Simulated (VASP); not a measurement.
# The band structure of LaZnSbO

LaZnSbO (space group P4/nmm, No. 129), with a = 4.302 Å and c = 9.793 Å. The bands below were calculated in VASP with the LDA functional (7 × 7 × 3 k-points). Dots are the computed points. Zero is the Fermi level.

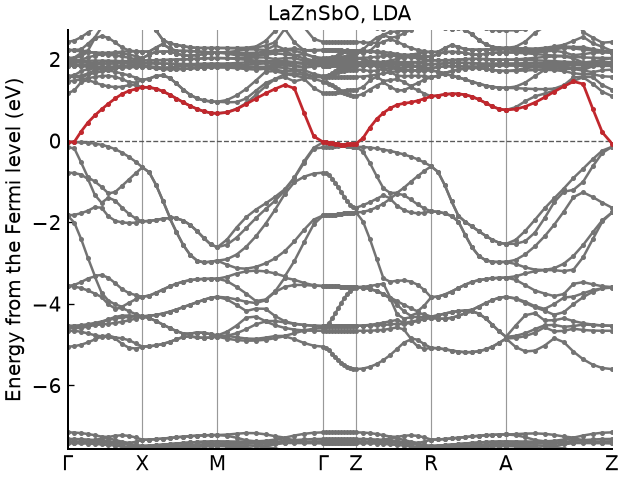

One band crosses the Fermi level on these lines, so there is no gap. It runs from −0.10 eV between Z and Γ (about 45 % of the way from Z) to 1.46 eV between Z and A (about 36 % of the way from Z). Spin–orbit coupling is left out; with Sb in the crystal it would split and shift some of these bands, gaps included.

Measured cost: 84 s on 8 MPI ranks of Intel Xeon 6975P-C (Granite Rapids), shared host (VASP, SCF and bands, LDA, LaZnSbO, 8 atoms, k-mesh 7×7×3, cutoff 520 eV).
